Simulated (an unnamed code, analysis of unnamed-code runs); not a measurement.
# V_O (F centre) in MgO (Fm-3m): configuration coordinates and capture (+1/0), part 3 of 3

How strongly does a change of charge at V_O (F centre) couple to the lattice of MgO (Fm-3m)? We take a cell of 64 host atoms with 1 O taken out, with the states relaxed beforehand.

unnamed code; plane-wave PAW DFT, PBEsol; two charge states of a defect supercell on the line between their minima, with what follows for optical transitions and capture.

So far. Step 7 (The coupling): The largest couplings of the defect level to single states of the window: c1 (+2.83 eV) 0.30, c8 (+5.53 eV) 0.041, c2 (+4.44 eV) 1.3e-4, c3 (+4.44 eV) 1.3e-4, c7 (+5.48 eV) 2.9e-5. Step 8 (Masses of the carriers): Second differences of the edge levels at 0.03 Å⁻¹, averaged as inverse masses over directions and degenerate bands, give 0.34 mₑ for electrons and 0.84 mₑ for holes (no spin–orbit coupling). They enter the Sommerfeld factor and the thermal velocity alone.

## Step 9: Capture of an electron, charge +1 to 0

Level of this step: capture-carriers on PBEsol curves and coupling: multiphonon capture in one effective mode (unnamed code).

The curves, the energy released (gap less level) and the coupling give the rate of capture by emission of many phonons. The lines are broadened by 0.8 of the final state's quantum from a parabola through all points (the command fits its own curves, starred points included); the degeneracy counts equivalent final structures from the two point groups; the ions beyond the cell enter as one more mode, at the host's longitudinal optical energy from its linear-response run.

File cc1.electron.yaml:

```yaml
curves:
  runs:
    initial: [cc1.qp1_M1.lm0.5.run, cc1.qp1_M1.lm0.25.run, cc1.qp1_M1.l0.run, cc1.qp1_M1.l0.25.run, cc1.qp1_M1.l0.5.run, cc1.qp1_M1.l0.75.run, cc1.qp1_M1.l1.run, cc1.qp1_M1.l1.25.run, cc1.qp1_M1.l1.5.run]
    final: [cc1.q0.lm0.5.run, cc1.q0.lm0.25.run, cc1.q0.l0.run, cc1.q0.l0.25.run, cc1.q0.l0.5.run, cc1.q0.l0.75.run, cc1.q0.l1.run, cc1.q0.l1.25.run, cc1.q0.l1.5.run]
    polar_host:
      electronic_epsilon: 3.25
      static_epsilon: 10.37
      phonon_energy: "85.8 meV"
energy_released: "2.268 eV"
coupling: 0.3
coupling_at: final
degeneracy: 1
carrier:
  effective_mass: 0.341
  charge_ratio: -1
  epsilon: 10.37
temperatures: [100, 150, 300, 500, 600, 700]
broadening: "44.0 meV"
```

Command:

```sh
$ dft capture-carriers cc1.electron.yaml
```

What it wrote:

```text
initial          Q = 1.0258 u^1/2 Å, phonon energy 0.06038 eV, fitted to 0.00024 eV r.m.s.
final            Q = -0.0022 u^1/2 Å, phonon energy 0.05469 eV, fitted to 0.00416 eV r.m.s.
crossing         none
off the line     0.0011 u^1/2 Å at the most
beyond the cell  phonon energy 0.08580 eV, Huang–Rhys factor 5.9675, in the rates and not in the crossing
volume           598.82 Å^3
   T (K)   rate (1/s)   Sommerfeld   C (cm^3/s)     σ (cm^2)
   100.0    6.5175e10     1.5865e1   6.1918e-10   5.3621e-17
   150.0    6.7702e10     1.2956e1   5.2526e-10   3.7140e-17
   300.0    1.1915e11     9.1744e0   6.5462e-10   3.2730e-17
   500.0    4.3530e11     7.1317e0    1.8590e-9   7.1996e-17
   600.0    8.2766e11     6.5251e0    3.2340e-9   1.1434e-16
   700.0    1.4924e12     6.0561e0    5.4122e-9   1.7715e-16
note: cc1.qp1_M1.l1.run: stability_check_not_made
```

It took 0.55 s on 4 threads of AMD EPYC 7B13 (Zen 3), shared host.

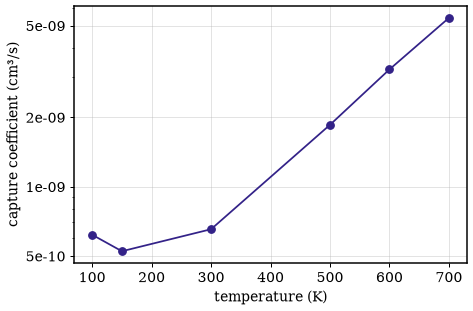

Capture coefficient of the electron against temperature.

The same call with one choice changed, at 300 K:

```
                                                                change  C (cm³/s)  ratio to the first
                                                                  none   6.55e-10                   1
                                             no polar mode of the host   1.59e-25             2.4e-16
                                     a broadening of 1.2 phonon quanta   7.75e-10                 1.2
2.668 eV released, off the level's value on purpose (wrong on purpose)   3.18e-12              0.0049
```

## Step 10: Capture of a hole, charge 0 to +1

The curves, the energy released (the level) and the coupling give the rate of capture by emission of many phonons. The lines are broadened by 0.8 of the final state's quantum from a parabola through all points (the command fits its own curves, starred points included); the degeneracy counts equivalent final structures from the two point groups; the ions beyond the cell enter as one more mode, at the host's longitudinal optical energy from its linear-response run.

File cc1.hole.yaml:

```yaml
curves:
  runs:
    initial: [cc1.q0.lm0.5.run, cc1.q0.lm0.25.run, cc1.q0.l0.run, cc1.q0.l0.25.run, cc1.q0.l0.5.run, cc1.q0.l0.75.run, cc1.q0.l1.run, cc1.q0.l1.25.run, cc1.q0.l1.5.run]
    final: [cc1.qp1_M1.lm0.5.run, cc1.qp1_M1.lm0.25.run, cc1.qp1_M1.l0.run, cc1.qp1_M1.l0.25.run, cc1.qp1_M1.l0.5.run, cc1.qp1_M1.l0.75.run, cc1.qp1_M1.l1.run, cc1.qp1_M1.l1.25.run, cc1.qp1_M1.l1.5.run]
    polar_host:
      electronic_epsilon: 3.25
      static_epsilon: 10.37
      phonon_energy: "85.8 meV"
energy_released: "2.339 eV"
coupling: 1.42e-05
coupling_at: initial
degeneracy: 1
carrier:
  effective_mass: 0.839
  charge_ratio: 0
  epsilon: 10.37
temperatures: [150, 300, 350, 400, 500, 600]
broadening: "48.3 meV"
```

Command:

```sh
$ dft capture-carriers cc1.hole.yaml
```

What it wrote:

```text
initial          Q = 1.0276 u^1/2 Å, phonon energy 0.05469 eV, fitted to 0.00416 eV r.m.s.
[...]
crossing         Q = 2.8365 u^1/2 Å, 1.1708 eV over the initial minimum, past the computed points
off the line     0.0011 u^1/2 Å at the most
[...]
volume           598.82 Å^3
   T (K)   rate (1/s)   Sommerfeld   C (cm^3/s)     σ (cm^2)
   150.0     1.2945e2     1.0000e0   7.7516e-20   8.5974e-27
   300.0     3.0229e2     1.0000e0   1.8102e-19   1.4197e-26
   350.0     4.4115e2     1.0000e0   2.6417e-19   1.9181e-26
   400.0     6.4672e2     1.0000e0   3.8727e-19   2.6303e-26
   500.0     1.3423e3     1.0000e0   8.0378e-19   4.8829e-26
   600.0     2.5689e3     1.0000e0   1.5383e-18   8.5309e-26
note: cc1.qp1_M1.l1.run: stability_check_not_made
```

It took 0.53 s on 4 threads.

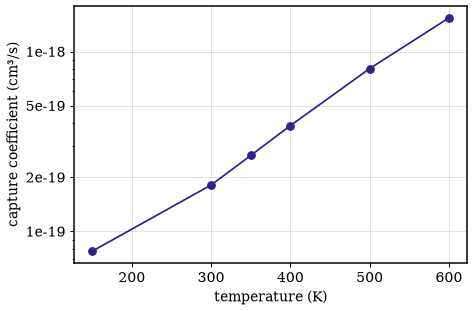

Capture coefficient of the hole against temperature.

## Step 11: Outcome

| Item | Value |
| --- | --- |
| level (plus 1/0) above the valence top | 2.34 eV |
| ΔQ | 1.03 amu½ Å |
| relaxation energy of charge plus 1 | 0.46 eV |
| relaxation energy of charge 0 | 0.39 eV |
| effective phonon of charge 0 | 55 meV |
| Huang–Rhys factor of charge 0 | 7.1 |
| vertical level, plus 1 to 0 | 3.17 eV above the valence top |
| vertical level, 0 to plus 1 | 1.40 eV above the valence top |
| coupling to the filled band states v2 v3 v4 | 1.4e-5 eV amu⁻½ Å⁻¹ |
| coupling to the empty band states c1 | 0.30 eV amu⁻½ Å⁻¹ |

**Reading.** A change of charge +1/0 moves the atoms by ΔQ = 1.03 amu½ Å and the cell's lattice takes up 0.46 eV (charge +1) and 0.39 eV (charge 0). From the lower to the upper state's minimum the largest moves are about 0.07 Å, by 6 Mg atoms, 2.1 Å from the defect's centre. From the cell's curves alone, an electron falling from the conduction bottom emits at 1.88 eV, and lifting it back takes 2.73 eV. For +1 to 0, the corrected one-particle levels (2.60 and 3.88 eV) miss the vertical level from total energies (3.17 eV) by up to 0.71 eV; PBEsol's curvature in the occupation and the error of the finite-size corrections both go into that miss. For 0 to +1, the corrected one-particle levels (2.28 and 0.70 eV) miss the vertical level from total energies (1.40 eV) by up to 0.88 eV; PBEsol's curvature in the occupation and the error of the finite-size corrections both go into that miss. With the corrections the emission is 1.44 eV, not 1.88: the difference comes from what the ions beyond the cell would take up later and the corrections and alignments at the two structures. The electron coefficient changes by a factor of 2.4e-16 with no polar mode of the host and 1.2 with a broadening of 1.2 phonon quanta. Capture of an electron releases 2.27 eV; the fitted curves don't cross (the host's polar mode, which takes up energy too, isn't in these curves), and C is 6.5e-10 cm³/s at 300 K: weak for a trap, but above radiative capture (about 1e-13 cm³/s). Along this line the defect level barely couples to the filled band states taken, so the printed hole coefficient (1.8e-19 cm³/s at 300 K) isn't taken as a result: other states of the band, or modes off this line, can couple more. The band states that the cell holds at the zone centre lie 0.58 eV farther apart than the gap, either because an edge doesn't fold onto this point or because the defect and the small cell push them apart; a coupling or rate may be that of a state off the edge. One coordinate stands for all modes. Where the curves cross high up or not at all, a rate falls steeply with the energy released, so the functional's gap error can move it by orders of magnitude. Ions beyond the cell can't answer the change of charge, so relaxation energies and S on the line, which come from uncorrected cell energies, are too small in ionic hosts, in small cells by a factor that can pass two. The runs told in this session's steps took 3.2 min of wall time together, on 4 threads. Limits: sampling at the zone centre alone can move energies of charged and open-shell states by tenths of an eV or more in cells of this size; the images are only 8.4 Å apart; PBEsol makes the gap too small and tends to spread out bound carriers.

[Logs are printed without paths, hosts, clocks, repeated set-up lines and the standing remarks that a program may print on its own settings, such as how far it seeks lower states.]

[Hosts, paths, dates, database ids (printed as entryN), source tags and the programs' standing remarks are cut or masked in the printed files.]

[For some hosts the program warned that the k-mesh of the response run may be too coarse for force constants and the static dielectric constant; such warnings are not shown here.]
